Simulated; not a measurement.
**Single-point calculation, with input and output: CsH**

CsH (I4/mmm, 2 atoms in the cell), computed with DFT, r2SCAN, PAW with the program's default frozen-core files, scalar-relativistic; levels at fixed fractional wave vectors of a strained or displaced cell, no spin polarisation.

The structure derives from an entry of the Crystallography Open Database. It belongs to a series of runs on one base structure; here: film at in-plane strain +0.01. Figures and captions count atoms from 1; the log counts them from 0 in places.

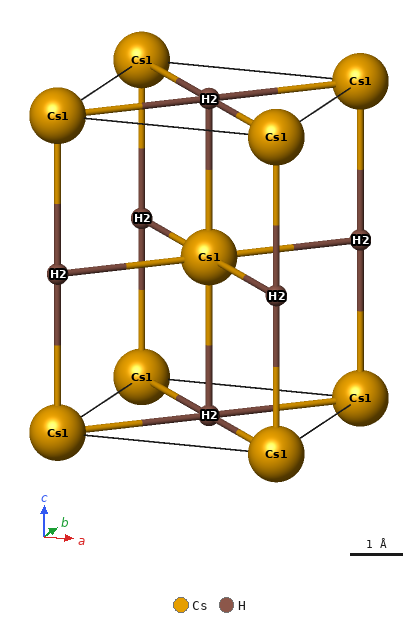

**Figure 1.** The structure as given in the input (ball-and-stick view of the cell 2 times as large as that of the calculation, set on its symmetry axes, seen slightly off an axis; atoms are numbered from 1 in the order of the input). Near neighbours in the crystal (not all of them lie inside the picture): Cs has 6 H at 3.18 to 3.22 Å; H has 6 Cs at 3.18 to 3.22 Å.

Input:
```yaml
crystal:
  lattice:
    - [3.21988, 3.21988, 0.0]
    - [-3.21988, 3.21988, 0.0]
    - [0.0, 3.21988, 3.18378954547]
  atoms:
    - { symbol: Cs, position: [0.0, 0.0, 0.0] }
    - { symbol: H, position: [0.5, 0.5, 0.0] }
kpoints:
  mp_grid: { grid: [6, 6, 6] }
scf:
  occupations: { method: fixed }
  convergence: { dr2_threshold: 1.0e-10 }
hamiltonian:
  xc: r2scan
  pseudopotentials: { kind: paw }
output:
  forces: true
  stress: true
  eigenstates:
    kpoints:
      - [0.0, 0.0, 0.0]
      - [0.5, 0.0, 0.0]
      - [0.0, 0.5, 0.5]
      - [0.0, -0.5, 0.0]
      - [0.5, 0.0, 0.5]
      - [-0.5, -0.5, -0.5]
      - [-0.5, 0.5, 0.0]
      - [0.0, 0.0, -0.5]
  eigenvalues: true
```

Run on 1 thread of Intel Xeon (Granite Rapids), 64 GiB of memory available, shared host.

Run as:
```bash
dft run input.yaml --threads 1 --pin off --max-ram 3072MiB --backend cpu --events-out ev --progress --plain --runs-dir out
```

What the program printed:
```
Engine: dft, x86_64-unknown-linux-gnu
Pseudopotentials: kind: paw
Pseudopotential: Cs, paw, valence charge 9, recommended cutoff 500 eV (meta_gga), Cs.paw
Pseudopotential: H, paw, valence charge 1, recommended cutoff 500 eV (meta_gga), H.paw
Functional definition: r2SCAN
  parameter k0 = 0.174
  parameter k1 = 0.065
  parameter a1 = 4.9479
  exchange = r2scan_x(k0 = k0, k1 = k1, a1 = a1)
  correlation = r2scan_c
Crystal: 2 atoms, lattice volume = 66.017 Å³
Basis set: ecut = 500 eV, 1679 PW (Γ), exchange–correlation on 144×144×144 points (64 copies of the dense FFT grid, shifted against one another)
Bands: 9, of which v1, the nominal top of the filled ones, is band 5 counted from 1 (4 counted from 0)
Symmetry: 16 space group operations
Space group: I4/mmm (ITA 139), of the structure as read, at distance tolerance 4.0e-5 Å
k-points: 30 of 216
Non-local potential: Cs, projectors of the file, l = 0: 3, l = 1: 2, l = 2: 2, l = 3: 2
Non-local potential: H, projectors of the file, l = 0: 2, l = 1: 1
PAW form: soft (Blöchl's): semilocal exchange-correlation on the pseudo side does not see the compensation charge
PAW frozen core: Cs, regenerated for the run's functional (the file was generated under x = pbe(κ = 0.804, μ = 0.2195149727645171), c = pbe(β = 0.06672455060314922))
PAW one-centre angular grid: Cs, 302 points (default); XC on 160 Gauss nodes
PAW one-centre angular grid: H, 302 points (default); XC on 160 Gauss nodes
Initial density: superposition of atomic densities (neutral atoms: chi_scale 0, normalization atom), corrected by the library's trained network
Initial wavefunctions: pseudopotential atomic-orbital guess
Functional: x = r2scan, c = r2scan; τ floored in thin density (d = 2e-4 eV/Å³)
SCF iter   1: F=—  HF=-5702.386154 eV  |F-HF|=—  |Δ(HF+E_count)|=         —  Δρ=3.36e-3  dr2=1.03e-2  dr2_τ=6.73e-4  ethr=1.77e-3  ⟨swp⟩=4.9  Hψ=1764  notcnv=0  defer=56
preconditioner: auto → none  [insulator: Δε(μ)=2.781 eV  Ē_g=12.066 eV  n_scr=14 (ndim 8)  ℏωp=12.9 eV  f_vac=0.022  ε∞_Penn≈2.1]
SCF iter   2: F=—  HF=-5702.389584 eV  |F-HF|=—  |Δ(HF+E_count)|=   3.43e-3  Δρ=9.74e-4  dr2=4.02e-4  dr2_τ=7.53e-5  ethr=1.03e-4  ⟨swp⟩=2.5  Hψ=714  notcnv=0  defer=58
SCF iter   3: F=—  HF=-5702.389701 eV  |F-HF|=—  |Δ(HF+E_count)|=   1.17e-4  Δρ=3.68e-4  dr2=4.23e-5  dr2_τ=8.76e-6  ethr=4.02e-6  ⟨swp⟩=2.1  Hψ=475  notcnv=0  defer=60
SCF iter   4: F=—  HF=-5702.389748 eV  |F-HF|=—  |Δ(HF+E_count)|=   4.70e-5  Δρ=4.05e-5  dr2=5.42e-7  dr2_τ=3.62e-8  ethr=4.23e-7  ⟨swp⟩=2.8  Hψ=480  notcnv=0  defer=60
SCF iter   5: F=—  HF=-5702.389749 eV  |F-HF|=—  |Δ(HF+E_count)|=   6.52e-7  Δρ=6.16e-6  dr2=1.44e-8  dr2_τ=1.36e-9  ethr=5.42e-9  ⟨swp⟩=2.0  Hψ=412  notcnv=0  defer=13
SCF iter   6: F=—  HF=-5702.389749 eV  |F-HF|=—  |Δ(HF+E_count)|=   3.76e-8  Δρ=1.25e-6  dr2=4.39e-10  dr2_τ=1.16e-10  ethr=1.44e-10  ⟨swp⟩=2.0  Hψ=419  notcnv=0  defer=13
SCF iter   7: F=-5702.389749 eV  HF=-5702.389749 eV  |F-HF|=6.37e-11  |Δ(HF+E_count)|=   2.88e-9  Δρ=2.90e-7  dr2=3.65e-11  dr2_τ=5.04e-12  ethr=1.00e-12  ⟨swp⟩=7.7  Hψ=1680  notcnv=0
SCF 1 converged in 7 iterations: F = -5702.389749 eV  dr2 = 3.65e-11
  greatest PAW one-centre occupation: 0.913 electrons in one spin orbital (limit 2), on the Cs atom at site 0 (counted from 0), in its partial waves of l = 0
```

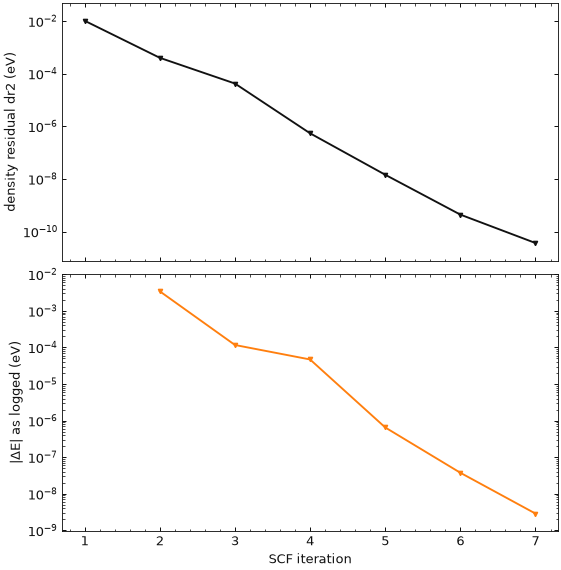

**Figure 2.** Convergence of the self-consistent field: density residual dr2 and size of the energy change against the SCF iteration. The residual falls at every step.

```
NSCF: frozen V_eff on 8 k-points
SCF converged after 7 iterations
Free energy (F): -5702.389749 eV
Harris-Foulkes:  -5702.389749 eV  (|F-HF|=6.37e-11)
Internal energy: -5702.389749 eV  (E = F + TS)
E sigma→0 (E₀):  -5702.389749 eV
Fermi energy:    2.912850 eV
--- Per-component energies (eV) ---
  E_band       = -66.923554
  E_kinetic    = 155.410186
  E_local      = -268.653390  (includes V_loc(G=0)·N_el)
  E_nonlocal   = 30.511536
  E_hartree    = 89.669906
  E_xc         = -171.762196
  E_vxc        = -150.440997  (∫ρ·V_xc dr)
  E_paw        = -5093.693869  (= ΣΔE_a)
  E_vpaw       = -20.284702  (= ΣTr[D̂ρ^β])
  E_aug_tail   = -0.000378  (compensation charges beyond the density's cutoff)
  E_vtau       = 7.194437  (kinetic-family band-sum trace: ∫τ·v_τ [+ j·A + Jᵃ·Aᵃ] dr)
  E_ewald      = -443.921423
  E_core_change = 0.049879  (= ΣΔE_core)
  E_smearing   = -0.000000  (= −TS)
  E_closure    = 0.000000  (closes the sum)
  Σ components = -5702.389749   (vs F -5702.389749, Δ=0.00e0)
--- Forces (eV/Å), atoms counted from 1 ---
  atom   1  Cs    -0.00000000     0.00000000     0.00000000
  atom   2  H     -0.00000000    -0.00000000    -0.00000000
  max |Σ_I F_I| component: 1.38e-30 eV/Å
--- Stress (GPa, compression-positive) ---
       -0.236062      -0.000000       0.000000
       -0.000000      -0.236062      -0.000000
        0.000000      -0.000000       0.001962
  P = ⅓ Tr σ = -0.1567 GPa (-1.567 kbar)
--- Band table (eV; the first three rows and the last of 30) ---
  k-point 0: bands = ["-19.1304", "-5.2535", "-5.2535", "-5.2411", "1.3141", "8.5994", "8.5994", "8.6515", "9.1851"]
  k-point 1: bands = ["-19.1051", "-5.4567", "-5.3213", "-5.3213", "1.7654", "7.7747", "8.1583", "8.9516", "8.9516"]
  k-point 2: bands = ["-19.0545", "-5.7859", "-5.4529", "-5.4529", "2.0273", "6.7932", "7.9677", "10.0429", "10.0429"]
  k-point 29: bands = ["-19.0321", "-5.8230", "-5.6100", "-5.5340", "2.1372", "6.9482", "8.0853", "9.1250", "11.6923"]
```

Summary:

| quantity | value |
| --- | --- |
| outcome | converged |
| space group (tolerance 0.01 Å) | I4/mmm (139) |
| electrons treated | 10 |
| free energy | −5702.3897 eV |
| Fermi energy | 2.913 eV |
| gap on the k-point mesh | 2.70 eV |
| pressure | −0.16 GPa |
| largest force (length of the vector) | under 0.001 eV/Å |
| wall time | 2.7 s |
| peak memory | 0.54 GiB |
